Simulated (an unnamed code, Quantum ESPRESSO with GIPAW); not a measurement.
# 17O and 177Hf NMR of HfO2, calculated

Aim: the magnetic shielding tensor of every site in HfO2 and the field gradients at its nuclei.

Program: Quantum ESPRESSO with GIPAW 8.0dev (patched build). Level of theory: DFT, PBEsol, plane-wave PAW (pslibrary 1.0.0 recipes), scalar-relativistic, GIPAW; a patched development version of the program. Results are calculated unless marked as measured.

### 1. The starting structure

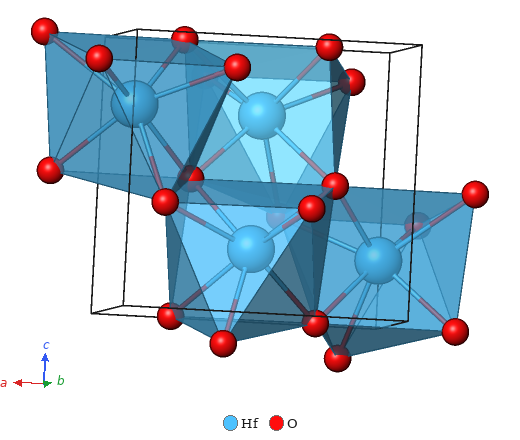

The cell as given, from a free direction (hafnium blue, oxygen red). Some periodic images of atoms are drawn too.

The cell is a computed entry of the Materials Project; it need not be the form that is stable at ambient conditions.

This structure had its atoms relaxed beforehand (DFT, PBEsol, plane-wave PAW (pslibrary 1.0.0 recipes), Quantum ESPRESSO with GIPAW), starting from the database entry, since shieldings follow bond lengths closely.

### 2. The SCF step

GIPAW is a response on top of the ground state, so the wavefunctions come first. Their errors pass straight into the induced current, hence the tight threshold. No empty states are asked for: the response is solved without them. The mesh has a spacing of 0.32 Å⁻¹ at most. The PAW files were made with ld1.x from the pslibrary 1.0.0 recipes, with GIPAW reconstruction switched on.

scf.in reads:

```
&control
  calculation = 'scf'
  prefix = 'x'
  outdir = './tmp/'
  pseudo_dir = './'
/
&system
  ibrav = 0
  nat = 12
  ntyp = 2
  ecutwfc = 55
  ecutrho = 330
  nbnd = 48
/
&electrons
  conv_thr = 1.0d-10
  mixing_beta = 0.7
  electron_maxstep = 100
/
ATOMIC_SPECIES
  Hf 178.490 Hf.pbesol-spn-kjpaw_psl.1.0.0-gipaw.UPF
  O 15.999 O.pbesol-n-kjpaw_psl.1.0.0-gipaw.UPF
CELL_PARAMETERS angstrom
  5.21946336 0.00000000 0.00000000
  0.00000000 5.00476369 0.00000000
  0.00000000 0.00000000 5.03268505
ATOMIC_POSITIONS crystal
  Hf 0.96679280 0.73388598 0.73866296
  Hf 0.53320720 0.73388598 0.23866296
  Hf 0.46679280 0.26611402 0.73866296
  Hf 0.03320720 0.26611402 0.23866296
  O 0.63577629 0.93422044 0.88444154
  O 0.86422371 0.93422044 0.38444154
  O 0.22739968 0.53519708 0.48989550
  O 0.27260032 0.53519708 0.98989550
  O 0.77260032 0.46480292 0.98989550
  O 0.72739968 0.46480292 0.48989550
  O 0.13577629 0.06577956 0.88444154
  O 0.36422371 0.06577956 0.38444154
K_POINTS automatic
  4 4 4 1 1 1
```

Started as:

```
> mpirun -np 4 pw.x -nk 4 -in scf.in > scf.out
```

What it wrote:

```text
using ibrav=0 with symmetry is DISCOURAGED, use correct ibrav instead

     bravais-lattice index     =            0
     lattice parameter (alat)  =       9.8634  a.u.
     unit-cell volume          =     887.1678 (a.u.)^3
     number of atoms/cell      =           12
     number of atomic types    =            2
     number of electrons       =        96.00
     number of Kohn-Sham states=           48
     kinetic-energy cutoff     =      55.0000  Ry
     charge density cutoff     =     330.0000  Ry
     scf convergence threshold =      1.0E-10
     mixing beta               =       0.7000
     number of iterations used =            8  plain     mixing
     Exchange-correlation= SLA-PW-PSX-PSC
                           (   1   4  10   8   0   0   0)
[...]
Hf               12.00   178.49000     Hf( 1.00)
     O                 6.00    15.99900     O ( 1.00)

      4 Sym. Ops. (no inversion) found ( 3 have fractional translation)
[...]
number of k points=     8
[...]
Dense  grid:    89905 G-vectors     FFT dimensions: (  60,  60,  60)

     Smooth grid:    48931 G-vectors     FFT dimensions: (  48,  45,  48)

     Initial potential from superposition of free atoms

     starting charge      95.9929, renormalised to      96.0000
     Starting wfcs are   72 randomized atomic wfcs

     Self-consistent Calculation

     iteration #  1     ecut=    55.00 Ry     beta= 0.70
     Davidson diagonalization with overlap
     ethr =  1.00E-02,  avg # of iterations =  1.0

     total energy              =   -3077.47115679 Ry
     estimated scf accuracy    <       4.23160503 Ry

     iteration #  2     ecut=    55.00 Ry     beta= 0.70
     Davidson diagonalization with overlap
     ethr =  4.41E-03,  avg # of iterations =  7.2

     total energy              =   -3079.26276909 Ry
     estimated scf accuracy    <       4.83737292 Ry

     iteration #  3     ecut=    55.00 Ry     beta= 0.70
     Davidson diagonalization with overlap
     ethr =  4.41E-03,  avg # of iterations =  2.0

     total energy              =   -3078.99394321 Ry
     estimated scf accuracy    <       0.97534488 Ry

[...]
total energy              =   -3079.93700606 Ry
[...]
iteration # 50     ecut=    55.00 Ry     beta= 0.70
     Davidson diagonalization with overlap
     ethr =  8.46E-13,  avg # of iterations =  2.6

     total energy              =   -3079.93700606 Ry
     estimated scf accuracy    <          5.9E-10 Ry

     iteration # 51     ecut=    55.00 Ry     beta= 0.70
     Davidson diagonalization with overlap
     ethr =  6.19E-13,  avg # of iterations =  5.8

     End of self-consistent calculation
     [one-electron energies left out]

!    total energy              =   -3079.93700606 Ry
     total all-electron energy =   -121793.934117 Ry
     estimated scf accuracy    <          1.6E-11 Ry

     The total energy is the sum of the following terms:
     one-electron contribution =     -97.06154221 Ry
     hartree contribution      =     113.91960532 Ry
     xc contribution           =    -224.56603626 Ry
     ewald contribution        =    -537.30626039 Ry
     one-center paw contrib.   =   -2334.92277251 Ry

     convergence has been achieved in  51 iterations
[...]
JOB DONE.
```

Run time: 98 s. Hardware: 4 MPI ranks of Arm Neoverse V2, shared host; peak memory 0.8 GiB.

It converged in 51 cycles to an estimated accuracy of 2e-11 Ry, on 8 irreducible k-points.

### 3. GIPAW: job nmr

The job finds the current that a weak uniform field induces (applied as a long wave, q_gipaw) and the field that this current makes at each nucleus. On atoms with p or d valence electrons much of the paramagnetic part arises close to the nucleus, where the PAW partial waves rebuild the true states. pawproj makes the reconstruction use the PAW data sets' own projectors.

nmr.in reads:

```
&inputgipaw
  job = 'nmr'
  prefix = 'x'
  tmp_dir = './tmp/'
  restart_mode = 'from_scratch'
  verbosity = 'low'
  q_gipaw = 0.01
  spline_ps = .true.
  conv_threshold = 1.0d-11
  use_nmr_macroscopic_shape = .false.
  pawproj(1) = .true.
  pawproj(2) = .true.
/
```

Started as:

```
> mpirun -np 4 gipaw.x -in nmr.in > nmr.out
```

What it wrote:

```text
[banner, memory and clock lines left out]
[a note of our patched build left out]

     Parallelizing q-star over 1 images

     IMPORTANT: XC functional enforced from input :
     Exchange-correlation= PBESOL
                           (   1   4  10   8   0   0   0)
     Any further DFT definition will be discarded
     Please, verify this is what you really want

[...]
projs nearly linearly dependent: l=0  n1,n2= 1, 2  s=  0.99147125
[...]
alpha_pv=    120.3099 eV

     spline_ps is .false., expect some extrapolation errors

     q-space interpolation up to    66.00 Rydberg

     GIPAW job: nmr
     NMR macroscopic correction: no
[...]
Computing the magnetic susceptibility     isolve=0    ethr=  0.1000E-10
     Starting from scratch
     k-point #    1 of     8      pool #  1    cpu time:       1.0
[...]
End of magnetic susceptibility calculation

     f-sum rule (1st term):
          -100.3369          0.0000          0.0000
             0.0000       -100.3384          0.0000
             0.0000          0.0000       -100.3447

     f-sum rule (2nd term):
            -1.8255          0.0000          0.0000
             0.0000         -1.8247          0.0000
             0.0000          0.0000         -1.8181

     f-sum rule (should be  -102.1672):
          -102.1624          0.0000          0.0000
             0.0000       -102.1631          0.0000
             0.0000          0.0000       -102.1629

[... susceptibilities left out ...]
     Contributions to the NMR chemical shifts: -------------------------------

     Macroscopic shape contribution in ppm:                    0.00
             0.0000          0.0000          0.0000
             0.0000          0.0000          0.0000
             0.0000          0.0000          0.0000

     Core contribution in ppm:

     Atom  1  Hf  pos: (  0.966793  0.703698  0.712230)  core sigma:        8991.76
     Atom  2  Hf  pos: (  0.533207  0.703698  0.230122)  core sigma:        8991.76
     Atom  3  Hf  pos: (  0.466793  0.255168  0.712230)  core sigma:        8991.76
     Atom  4  Hf  pos: (  0.033207  0.255168  0.230122)  core sigma:        8991.76
     Atom  5  O   pos: (  0.635776  0.895792  0.852792)  core sigma:         270.50
     Atom  6  O   pos: (  0.864224  0.895792  0.370684)  core sigma:         270.50
     Atom  7  O   pos: (  0.227400  0.513182  0.472365)  core sigma:         270.50
     Atom  8  O   pos: (  0.272600  0.513182  0.954472)  core sigma:         270.50
     Atom  9  O   pos: (  0.772600  0.445684  0.954472)  core sigma:         270.50
     Atom 10  O   pos: (  0.727400  0.445684  0.472365)  core sigma:         270.50
     Atom 11  O   pos: (  0.135776  0.063074  0.852792)  core sigma:         270.50
     Atom 12  O   pos: (  0.364224  0.063074  0.370684)  core sigma:         270.50

     Bare contribution in ppm:

     Atom  1  Hf  pos: (  0.966793  0.703698  0.712230)  bare sigma:          28.55
[...]
Atom  2  Hf  pos: (  0.533207  0.703698  0.230122)  bare sigma:          28.55
[...]
Atom  3  Hf  pos: (  0.466793  0.255168  0.712230)  bare sigma:          28.55
[...]
Atom  4  Hf  pos: (  0.033207  0.255168  0.230122)  bare sigma:          28.55
[...]
Atom  5  O   pos: (  0.635776  0.895792  0.852792)  bare sigma:         -39.18
[...]
Atom  6  O   pos: (  0.864224  0.895792  0.370684)  bare sigma:         -39.18
[...]
Atom  7  O   pos: (  0.227400  0.513182  0.472365)  bare sigma:         -25.41
[...]
Atom  8  O   pos: (  0.272600  0.513182  0.954472)  bare sigma:         -25.41
[...]
Atom  9  O   pos: (  0.772600  0.445684  0.954472)  bare sigma:         -25.41
[...]
Atom 10  O   pos: (  0.727400  0.445684  0.472365)  bare sigma:         -25.41
[...]
Atom 11  O   pos: (  0.135776  0.063074  0.852792)  bare sigma:         -39.18
[...]
Atom 12  O   pos: (  0.364224  0.063074  0.370684)  bare sigma:         -39.18
[...]
Diamagnetic contribution in ppm:

     Atom  1  Hf  pos: (  0.966793  0.703698  0.712230)  dia sigma:         -46.96
[...]
Atom  2  Hf  pos: (  0.533207  0.703698  0.230122)  dia sigma:         -46.96
[...]
Atom  3  Hf  pos: (  0.466793  0.255168  0.712230)  dia sigma:         -46.96
[...]
Atom  4  Hf  pos: (  0.033207  0.255168  0.230122)  dia sigma:         -46.96
[...]
Atom  5  O   pos: (  0.635776  0.895792  0.852792)  dia sigma:          17.75
[...]
Atom  6  O   pos: (  0.864224  0.895792  0.370684)  dia sigma:          17.75
[...]
Atom  7  O   pos: (  0.227400  0.513182  0.472365)  dia sigma:          17.79
[...]
Atom  8  O   pos: (  0.272600  0.513182  0.954472)  dia sigma:          17.79
[...]
Atom  9  O   pos: (  0.772600  0.445684  0.954472)  dia sigma:          17.79
[...]
Atom 10  O   pos: (  0.727400  0.445684  0.472365)  dia sigma:          17.79
[...]
Atom 11  O   pos: (  0.135776  0.063074  0.852792)  dia sigma:          17.75
[...]
Atom 12  O   pos: (  0.364224  0.063074  0.370684)  dia sigma:          17.75
[...]
Paramagnetic contribution in ppm:

     Atom  1  Hf  pos: (  0.966793  0.703698  0.712230)  para sigma:       -6863.00
[...]
Atom  2  Hf  pos: (  0.533207  0.703698  0.230122)  para sigma:       -6863.00
[...]
Atom  3  Hf  pos: (  0.466793  0.255168  0.712230)  para sigma:       -6863.00
[...]
Atom  4  Hf  pos: (  0.033207  0.255168  0.230122)  para sigma:       -6863.00
[...]
Atom  5  O   pos: (  0.635776  0.895792  0.852792)  para sigma:        -160.44
[...]
Atom  6  O   pos: (  0.864224  0.895792  0.370684)  para sigma:        -160.44
[...]
Atom  7  O   pos: (  0.227400  0.513182  0.472365)  para sigma:        -127.13
[...]
Atom  8  O   pos: (  0.272600  0.513182  0.954472)  para sigma:        -127.13
[...]
Atom  9  O   pos: (  0.772600  0.445684  0.954472)  para sigma:        -127.13
[...]
Atom 10  O   pos: (  0.727400  0.445684  0.472365)  para sigma:        -127.13
[...]
Atom 11  O   pos: (  0.135776  0.063074  0.852792)  para sigma:        -160.44
[...]
Atom 12  O   pos: (  0.364224  0.063074  0.370684)  para sigma:        -160.44
[...]
Paramagnetic US occ-occ contribution in ppm:

     Atom  1  Hf  pos: (  0.966793  0.703698  0.712230)  para_oo sigma:         -24.16
[...]
Atom  2  Hf  pos: (  0.533207  0.703698  0.230122)  para_oo sigma:         -24.16
[...]
Atom  3  Hf  pos: (  0.466793  0.255168  0.712230)  para_oo sigma:         -24.16
[...]
Atom  4  Hf  pos: (  0.033207  0.255168  0.230122)  para_oo sigma:         -24.16
[...]
Atom  5  O   pos: (  0.635776  0.895792  0.852792)  para_oo sigma:          -0.13
[...]
Atom  6  O   pos: (  0.864224  0.895792  0.370684)  para_oo sigma:          -0.13
[...]
Atom  7  O   pos: (  0.227400  0.513182  0.472365)  para_oo sigma:          -0.14
[...]
Atom  8  O   pos: (  0.272600  0.513182  0.954472)  para_oo sigma:          -0.14
[...]
Atom  9  O   pos: (  0.772600  0.445684  0.954472)  para_oo sigma:          -0.14
[...]
Atom 10  O   pos: (  0.727400  0.445684  0.472365)  para_oo sigma:          -0.14
[...]
Atom 11  O   pos: (  0.135776  0.063074  0.852792)  para_oo sigma:          -0.13
[...]
Atom 12  O   pos: (  0.364224  0.063074  0.370684)  para_oo sigma:          -0.13
[...]
Paramagnetic US L_R Q_R contribution in ppm:

     Atom  1  Hf  pos: (  0.966793  0.703698  0.712230)  para_lq sigma:        2839.74
[...]
Atom  2  Hf  pos: (  0.533207  0.703698  0.230122)  para_lq sigma:        2839.74
[...]
Atom  3  Hf  pos: (  0.466793  0.255168  0.712230)  para_lq sigma:        2839.74
[...]
Atom  4  Hf  pos: (  0.033207  0.255168  0.230122)  para_lq sigma:        2839.74
[...]
Atom  5  O   pos: (  0.635776  0.895792  0.852792)  para_lq sigma:        -206.83
[...]
Atom  6  O   pos: (  0.864224  0.895792  0.370684)  para_lq sigma:        -206.83
[...]
Atom  7  O   pos: (  0.227400  0.513182  0.472365)  para_lq sigma:        -206.82
[...]
Atom  8  O   pos: (  0.272600  0.513182  0.954472)  para_lq sigma:        -206.82
[...]
Atom  9  O   pos: (  0.772600  0.445684  0.954472)  para_lq sigma:        -206.82
[...]
Atom 10  O   pos: (  0.727400  0.445684  0.472365)  para_lq sigma:        -206.82
[...]
Atom 11  O   pos: (  0.135776  0.063074  0.852792)  para_lq sigma:        -206.83
[...]
Atom 12  O   pos: (  0.364224  0.063074  0.370684)  para_lq sigma:        -206.83
[...]
Total NMR chemical shifts in ppm: ---------------------------------------
     (adopting the Simpson convention for anisotropy and asymmetry)-----------

     Atom  1  Hf  pos: (  0.966793  0.703698  0.712230)  Total sigma:        4925.94
          4778.2336        188.9289       -215.7285
           158.9251       5101.5011        221.2438
          -241.2037        295.8648       4898.0789

     Hf      1    anisotropy:   -696.13    eta:    0.5184
[...]
Atom  2  Hf  pos: (  0.533207  0.703698  0.230122)  Total sigma:        4925.94
[... its tensor is left out ...]
     Atom  3  Hf  pos: (  0.466793  0.255168  0.712230)  Total sigma:        4925.94
[... its tensor is left out ...]
     Atom  4  Hf  pos: (  0.033207  0.255168  0.230122)  Total sigma:        4925.94
[... its tensor is left out ...]
     Atom  5  O   pos: (  0.635776  0.895792  0.852792)  Total sigma:        -118.33
          -126.0941        -83.0904         39.3151
           -50.0895       -113.6456        -47.1313
            20.2755        -43.2266       -115.2510

     O       5    anisotropy:    144.28    eta:    0.4510
[...]
Atom  6  O   pos: (  0.864224  0.895792  0.370684)  Total sigma:        -118.33
[... its tensor is left out ...]
     Atom  7  O   pos: (  0.227400  0.513182  0.472365)  Total sigma:         -71.20
           -94.1521          8.6392        -38.0807
            42.0118        -45.4140          0.9964
           -30.8974         14.6283        -74.0449

     O       7    anisotropy:    -84.72    eta:    0.3532
[...]
Atom  8  O   pos: (  0.272600  0.513182  0.954472)  Total sigma:         -71.20
[... its tensor is left out ...]
     Atom  9  O   pos: (  0.772600  0.445684  0.954472)  Total sigma:         -71.20
[... its tensor is left out ...]
     Atom 10  O   pos: (  0.727400  0.445684  0.472365)  Total sigma:         -71.20
[... its tensor is left out ...]
     Atom 11  O   pos: (  0.135776  0.063074  0.852792)  Total sigma:        -118.33
[... its tensor is left out ...]
     Atom 12  O   pos: (  0.364224  0.063074  0.370684)  Total sigma:        -118.33
[... its tensor is left out ...]
```

It took 8.6 min on 4 MPI ranks; peak memory 0.46 GiB; 35 min of CPU time.

The f-sum rule is met to 0.0048 of 102.2 (0.005 %). Converged shieldings require that this miss be small, but a small miss does not prove them.

From the symmetric part of each tensor, with principal values σ11 ≤ σ22 ≤ σ33: σ_iso is their mean, the span is σ33 − σ11 and the skew 3(σ_iso − σ22)/span. (gipaw.x prints an anisotropy in another convention.)

| site | atom no. | atoms in cell | σ_iso (ppm) | span (ppm) | skew |
| --- | --- | --- | --- | --- | --- |
| Hf | 1 | 4 | 4926 | 816 | -0.41 |
| O(1) | 5 | 4 | -118.3 | 166.0 | 0.48 |
| O(2) | 7 | 4 | -71.2 | 94.7 | -0.58 |

The macroscopic shape term is switched off. For a spherical sample the valence susceptibility of this run would add about 5 ppm to every site, a rough estimate, since the susceptibility converges slowly and lacks part of the PAW terms. Differences within the crystal don't depend on it, but shieldings of different compounds can't be compared to better than a few ppm without it.

In this run the largest span among the lighter atoms is that of O(1) (site symmetry 1), with principal values -188.1, -144.7 and -22.1 ppm.

How the isotropic values are made up (ppm). The core part is that of the free atom's core; bare is the current of the smooth valence states; the last two are what the PAW spheres add to the diamagnetic and the paramagnetic current:

| site | core | bare | reconstruction, dia | reconstruction, para |
| --- | --- | --- | --- | --- |
| Hf | 8991.8 | 28.6 | -47.0 | -4047.4 |
| O(1) | 270.5 | -39.2 | 17.7 | -367.4 |
| O(2) | 270.5 | -25.4 | 17.8 | -334.1 |

(Part 1 of 2 ends here.)

[Banner, clock, file and message-heading lines were taken out of the pw.x and gipaw.x logs.]

[Logs are printed without paths, hosts, clocks, repeated set-up lines and the standing remarks that a program may print on its own settings, such as how far it seeks lower states.]

[Hosts, paths, dates, database ids (printed as entryN), source tags and the programs' standing remarks are cut or masked in the printed files.]

[Where no reference line passes its bar on scatter, no shift is given, so a measured shift of this compound may stand uncompared.]
